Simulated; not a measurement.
# Birefringence of selenium

Selenium (Se), trigonal, space group P3₁21 (No. 152), with a = 4.366 Å and c = 4.954 Å. The response was computed with PBE, for independent particles, on a mesh of 9 × 9 × 7 k-points with the bands interpolated in between.

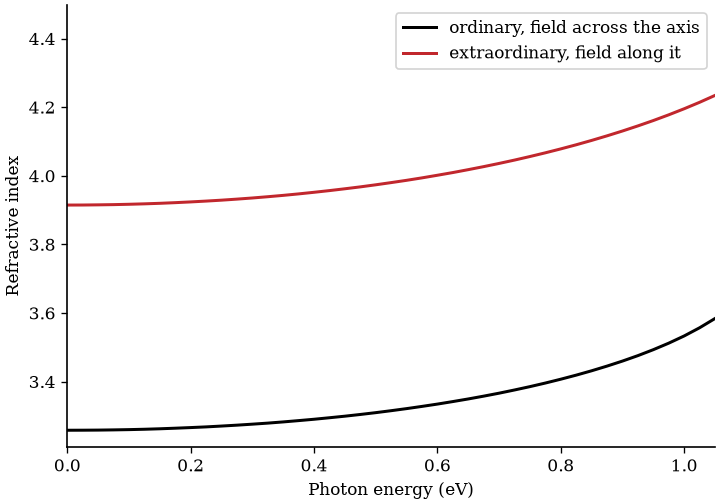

In this calculation the crystal is optically positive below the gap: light polarised along the optic axis sees the higher index, and the difference far below the gap is 0.657. At 1.0 eV, just below the smallest vertical gap of 1.22 eV, it is 0.662. The run leaves out local fields, which act differently on the two directions, so the difference may come out otherwise with them.

PBE as a rule gives too small a gap, and with it too large a refractive index.

Cost of the run (SCF, optical response and bands, PBE, Se, 3 atoms, k-mesh 6×6×5, cutoff 420 eV, dense mesh 9×9×7): 40 s of wall time on 4 threads of Arm Neoverse V2, shared host.
